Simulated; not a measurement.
# C (P6/mmm): relaxation of cell and ions from a Python script

Wanted for C (P6/mmm): a relaxation of cell and ions.

Computed with the Python package of the program. Level of theory: DFT LDA, plane waves, PAW.

### 1 The structure

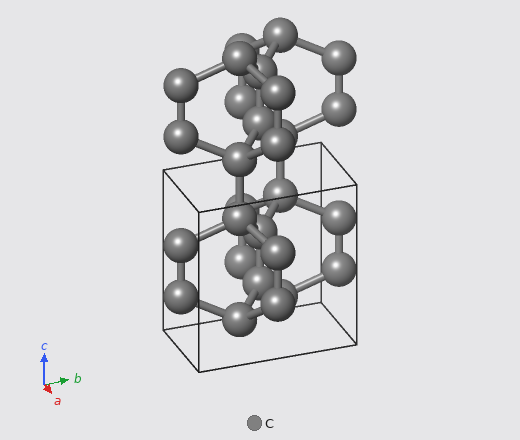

The starting structure, viewed slightly off an axis; carbon grey. 1×1×2 cells are drawn. Atoms on cell faces are repeated.

No structure file is read: the coordinates are typed or built in the script.

### 2 The code

File vcrelax_c.py:

```python
"""Relax cell and ions of C."""

from collections import Counter
from dataclasses import dataclass
import warnings

import dft as az
from ase import Atoms
from ase.data import atomic_numbers
from ase.io import write
from ase.neighborlist import neighbor_list
import numpy as np
import spglib


@dataclass(frozen=True)
class Options:
    cutoff_ev: int = 420
    mesh: tuple[int, ...] = (5, 5, 6)
    filling: str = "fermi_dirac"
    smearing_width: float = 0.15
    fmax: float = 0.03


settings = Options()

def edges_and_angles(cell):
    cell = np.asarray(cell)
    a, b, c = np.linalg.norm(cell, axis=1)
    cosines = cell[1] @ cell[2] / (b * c), cell[0] @ cell[2] / (a * c), cell[0] @ cell[1] / (a * b)
    return (a, b, c, *np.degrees(np.arccos(cosines)))


def main() -> None:
    warnings.simplefilter("ignore", az.DeckWarning)

    xtal = (
        az.Lattice.of((4.89, 0.0, 0.0), (-2.445, 4.234864, 0.0), (0.0, 0.0, 3.88))
        .atom("C", (2 / 3, 1 / 3, 0.184))
        .atom("C", (1 / 3, 2 / 3, 0.184))
        .atom("C", (2 / 3, 1 / 3, 0.816))
        .atom("C", (1 / 3, 2 / 3, 0.816))
        .atom("C", (0.5, 0.5, 0.34))
        .atom("C", (0.0, 0.5, 0.34))
        .atom("C", (0.5, 0.0, 0.34))
        .atom("C", (0.5, 0.5, 0.66))
        .atom("C", (0.5, 0.0, 0.66))
        .atom("C", (0.0, 0.5, 0.66))
    )

    # a pressure is positive in compression
    calc = (
        xtal.calculation()
        .functional(az.Functional.LDA)
        .basis(settings.cutoff_ev)
        .kpoints(*settings.mesh)
        .occupations(settings.filling, width=settings.smearing_width)
        .relax(force_tolerance=settings.fmax, max_steps=40, pressure=20)
        .stress()
    )
    steps = []


    def collect(event):
        if event["event"] == "relax_step":
            steps.append(event["data"])


    outcome = calc.session().plan().execute(on_event=collect)
    rep = outcome.report
    print("step   energy (eV)     max comp. (eV/A)   P (GPa)  SCF")
    for s in steps:
        print(f"{s['step']:4d} {s['lagrangian_ev']:15.5f} {s['allowed_force_max_ev_ang']:12.4f} {s['pressure_gpa']:10.3f} {s['n_scf']:5d}")

    first, last = steps[0], steps[-1]
    symbols = [site.symbol for site in outcome.lattice.sites]
    print(f"energy gained {first['lagrangian_ev'] - last['lagrangian_ev']:.4f} eV in {len(steps) - 1} steps")
    for label, vectors in (("before", first["cell_ang"]), ("after", outcome.lattice.cell_ang)):
        print(label, "a b c (A) {:.4f} {:.4f} {:.4f}  angles {:.2f} {:.2f} {:.2f}".format(*edges_and_angles(vectors)), f" V = {abs(np.linalg.det(vectors)):.3f} A^3")
    print("final stress xx yy zz (GPa, compression positive):", np.round(np.diag(rep["stress_gpa"]), 3) + 0.0)

    final = Atoms(symbols, positions=last["positions_ang"], cell=outcome.lattice.cell_ang, pbc=True)
    i, j, d = neighbor_list("ijd", final, 4.5)
    print("neighbours within 1.15 times the shortest distance of each atom (A)")
    for atom in range(len(final)):
        near = [m for m in np.argsort(d) if i[m] == atom]
        shell = [m for m in near if d[m] < 1.15 * d[near[0]]]
        print(f"{symbols[atom]}{atom} ({len(shell)}):", ", ".join(f"{symbols[j[m]]} {d[m]:.3f}" for m in shell))

    fractions = [site.position_frac for site in outcome.lattice.sites]
    numbers = [atomic_numbers[s] for s in symbols]
    for tolerance in (1e-3, 1e-2, 1e-1):
        print(f"space group at {tolerance} A:", spglib.get_spacegroup((outcome.lattice.cell_ang, fractions, numbers), symprec=tolerance))

    relaxed = Atoms(symbols, positions=[site.position_ang for site in outcome.lattice.sites], cell=outcome.lattice.cell_ang, pbc=True)
    write("relaxed.cif", relaxed, format="cif")

    change = np.array(last["positions_ang"]) @ np.linalg.inv(last["cell_ang"]) - np.array(first["positions_ang"]) @ np.linalg.inv(first["cell_ang"])
    moved = np.linalg.norm(change @ np.array(last["cell_ang"]), axis=1)
    print("displacement within the cell, strain taken out (A):", " ".join(f"{s}:{d:.3f}" for s, d in zip(symbols, moved)))

    for key in ("converged", "n_iterations", "n_electrons", "n_kpoints", "n_pw", "n_symmetry_ops", "free_energy_ev", "fermi_energy_ev"):
        print(f"{key:18s} {rep[key]}")

    told = Counter((n["data"]["severity"], n["data"]["kind"]) for n in outcome.notices if n["event"] == "notice")
    for (severity, kind), count in sorted(told.items()):
        print(f"{severity:8s} {kind} x{count}")

    # principal values and the von Mises stress of the deviator
    principal = np.linalg.eigvalsh(np.array(rep["stress_gpa"]))
    mises = np.sqrt(0.5 * sum((principal[i] - principal[i - 1]) ** 2 for i in range(3)))
    print("principal stresses (GPa, compression positive):", np.round(principal, 3))
    print(f"mean {principal.mean():.3f} GPa, von Mises {mises:.3f} GPa, PV = {principal.mean() * rep['setup']['cell_volume_ang3'] / 160.21766:.4f} eV")


if __name__ == "__main__":
    main()
```

### 3 The input behind the calls

The package turns the script's settings into the engine's input:

```yaml
crystal:
  lattice:
    - [4.89, 0.0, 0.0]
    - [-2.445, 4.234864, 0.0]
    - [0.0, 0.0, 3.88]
  atoms:
    - { symbol: C, position: [0.6666666666666666, 0.3333333333333333, 0.184] }
    - { symbol: C, position: [0.3333333333333333, 0.6666666666666666, 0.184] }
    - { symbol: C, position: [0.6666666666666666, 0.3333333333333333, 0.816] }
    - { symbol: C, position: [0.3333333333333333, 0.6666666666666666, 0.816] }
    - { symbol: C, position: [0.5, 0.5, 0.34] }
    - { symbol: C, position: [0.0, 0.5, 0.34] }
    - { symbol: C, position: [0.5, 0.0, 0.34] }
    - { symbol: C, position: [0.5, 0.5, 0.66] }
    - { symbol: C, position: [0.5, 0.0, 0.66] }
    - { symbol: C, position: [0.0, 0.5, 0.66] }
basis:
  ecutwfc: 420.0
kpoints:
  mp_grid:
    grid: [5, 5, 6]
hamiltonian:
  xc: lda
scf:
  occupations:
    method: fermi_dirac
    width: 0.15
relax:
  f_tol: 0.03
  max_steps: 40
  cell:
    p_target: 20.0
output:
  stress: true
```

### 4 Running it

The run is started by

```bash
$ python vcrelax_c.py
```

What it wrote:

```text
step   energy (eV)     max comp. (eV/A)   P (GPa)  SCF
   1     -2423.12399       4.7591     20.164     7
   2     -2424.40531       1.6333     16.249     7
   3     -2424.35524       0.6132     19.459     6
   4     -2424.34330       0.7296     20.184     5
   5     -2424.34953       0.0458     19.713     5
   6     -2424.34185       0.0069     20.059     4
   7     -2424.34344       0.0003     20.001     4
   8     -2424.33452       0.0134     19.721     5
   9     -2424.32517       0.0027     20.003     4
  10     -2424.32471       0.0030     19.998     5
energy gained 1.2007 eV in 9 steps
before a b c (A) 4.8900 4.8900 3.8800  angles 90.00 90.00 120.00  V = 80.349 A^3
after a b c (A) 4.6487 4.6487 4.0706  angles 90.00 90.00 120.00  V = 76.181 A^3
final stress xx yy zz (GPa, compression positive): [19.989 19.989 20.015]
neighbours within 1.15 times the shortest distance of each atom (A)
C0 (4): C 1.480, C 1.485, C 1.485, C 1.485
C1 (4): C 1.480, C 1.485, C 1.485, C 1.485
C2 (4): C 1.480, C 1.485, C 1.485, C 1.485
C3 (4): C 1.480, C 1.485, C 1.485, C 1.485
C4 (3): C 1.319, C 1.485, C 1.485
C5 (3): C 1.319, C 1.485, C 1.485
C6 (3): C 1.319, C 1.485, C 1.485
C7 (3): C 1.319, C 1.485, C 1.485
C8 (3): C 1.319, C 1.485, C 1.485
C9 (3): C 1.319, C 1.485, C 1.485
space group at 0.001 A: P6/mmm (191)
space group at 0.01 A: P6/mmm (191)
space group at 0.1 A: P6/mmm (191)
displacement within the cell, strain taken out (A): C:0.009 C:0.009 C:0.009 C:0.009 C:0.008 C:0.008 C:0.008 C:0.008 C:0.008 C:0.008
converged          True
n_iterations       5
n_electrons        40.0
n_kpoints          20
n_pw               1483
n_symmetry_ops     24
free_energy_ev     -2424.3247136737514
fermi_energy_ev    9.163592795898515
audit    band_cg_iterations x10
audit    cell_relax_basis_refresh x2
audit    preconditioner_resolved x11
audit    relaxation_kept_its_symmetry x1
principal stresses (GPa, compression positive): [19.989 19.989 20.015]
mean 19.998 GPa, von Mises 0.026 GPa, PV = 9.5086 eV
```

Run time: 26 s. Hardware: 1 thread of Arm Neoverse V2, shared host; peak memory 0.45 GiB.

It wrote relaxed.cif:

```cif
data_image0
_chemical_formula_structural       C10
_chemical_formula_sum              "C10"
_cell_length_a       4.648683581993791
_cell_length_b       4.648683581993791
_cell_length_c       4.070556155125183
_cell_angle_alpha    90.0
_cell_angle_beta     90.0
_cell_angle_gamma    120.00000000000001

_space_group_name_H-M_alt    "P 1"
_space_group_IT_number       1

loop_
  _space_group_symop_operation_xyz
  'x, y, z'

loop_
  _atom_site_type_symbol
  _atom_site_label
  _atom_site_symmetry_multiplicity
  _atom_site_fract_x
  _atom_site_fract_y
  _atom_site_fract_z
  _atom_site_occupancy
  C   C1        1.0  0.6666666666666666  0.33333333333333326  0.18183331514111062  1.0000
  C   C2        1.0  0.3333333333333332  0.6666666666666665  0.18183331514111062  1.0000
  C   C3        1.0  0.6666666666666666  0.33333333333333326  0.8181666848588893  1.0000
  C   C4        1.0  0.3333333333333332  0.6666666666666665  0.8181666848588893  1.0000
  C   C5        1.0  0.5  0.5  0.3379264461518108  1.0000
  C   C6        1.0  0.0  0.5  0.3379264461518108  1.0000
  C   C7        1.0  0.5  0.0  0.3379264461518108  1.0000
  C   C8        1.0  0.5  0.5  0.6620735538481893  1.0000
  C   C9        1.0  0.5  0.0  0.6620735538481893  1.0000
  C   C10       1.0  0.0  0.5  0.6620735538481893  1.0000
```

### 5 What the engine kept of the run

From the engine's report, whether the script printed it or not:

```csv
item,value
SCF cycles in all,52
k-points solved,20
plane waves,1483
bands,30
valence electrons,40
free energy (eV),-2424.32471
Fermi level (eV),9.164
"lowest empty less highest filled level on the mesh, by band count (eV)",-0.867
pressure (GPa; positive when compressed),20.00
```

### 6 How the relaxation went

The steps of the relaxation:

| step | energy from step 1 (eV/cell) | largest force component (eV/Å) | pressure (GPa) | volume (Å³) |
| --- | --- | --- | --- | --- |
| 1 | 0.0000 | 4.7591 | 20.16 | 80.35 |
| 2 | -1.2813 | 1.6333 | 16.25 | 77.77 |
| 3 | -1.2313 | 0.6132 | 19.46 | 76.49 |
| 4 | -1.2193 | 0.7296 | 20.18 | 76.37 |
| 5 | -1.2255 | 0.0458 | 19.71 | 76.31 |
| 6 | -1.2179 | 0.0069 | 20.06 | 76.25 |
| 7 | -1.2195 | 0.0003 | 20.00 | 76.26 |
| 8 | -1.2105 | 0.0134 | 19.72 | 76.26 |
| 9 | -1.2012 | 0.0027 | 20.00 | 76.18 |
| 10 | -1.2007 | 0.0030 | 20.00 | 76.18 |

Step 1 is the start. Steps 8, 10 each repeat the geometry before them on a plane-wave basis chosen anew, so the energy can jump there without any move.

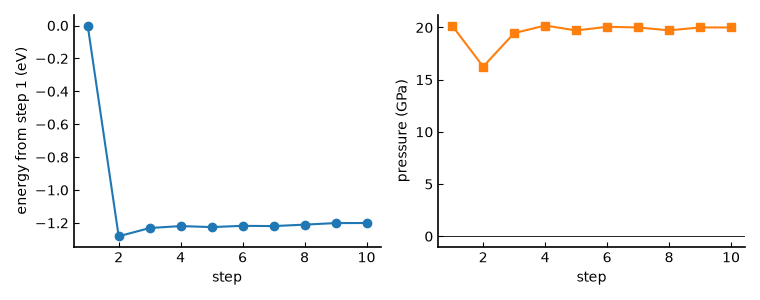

Energy and pressure along the relaxation.

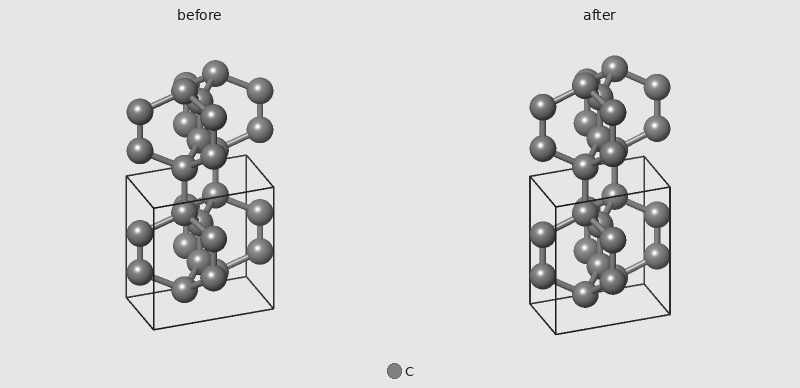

The structure before (left) and after (right) the relaxation, drawn at the same scale.

«Before» is this run's own start.

|  | before | after | change |
| --- | --- | --- | --- |
| a (Å) | 4.890 | 4.649 | -4.9 % |
| b (Å) | 4.890 | 4.649 | -4.9 % |
| c (Å) | 3.880 | 4.071 | +4.9 % |
| volume (Å³/atom) | 8.03 | 7.62 | -5.2 % |
| shortest distance (Å) | 1.242 | 1.319 | +6.3 % |
| space group (0.01 Å) | P6/mmm | P6/mmm | same |

Forces and stress were held to the start's 24 operations: a distortion of lower symmetry was not tested.

Under a set pressure the enthalpy E + pV is minimised, so E itself may rise.

### 7 What came out

| quantity | value |
| --- | --- |
| free energy | -2424.3247 eV (-242.4325 eV/atom) |
| moves of the relaxation | 7 |
| last largest force component | 0.0030 eV/Å |
| relaxed conventional cell | a = 4.649 Å, b = 4.649 Å, c = 4.071 Å, α = 90.00°, β = 90.00°, γ = 120.00° |
| space group at the end | P6/mmm |

In words: Over 7 moves the cell shrank by 5.2 % in volume under the 20 GPa asked, and the space group stayed P6/mmm. Caveats:
- Part of the cell is held or a pressure is applied, so the end point needn't be the zero-pressure lattice.
- At a fixed pressure a relaxation lowers the enthalpy F + PV, while F alone can rise.
- For a metal this k-point mesh is coarse: on a finer one energies can move by several to tens of meV an atom and pressures by half a GPa or more, differences at one mesh by less.
- The zero of the levels is a convention of the potentials, so an absolute Fermi energy is no work function.
- Energies along a relaxation are free energies. Rows at an unchanged volume are solved on a plane-wave basis chosen afresh for that cell, so the energy jumps there and such rows are no steps of the walk.
- Symmetry holds the cell in this phase, whether or not it is the stable one at this pressure.
- This isn't the structure that C takes at ambient conditions.
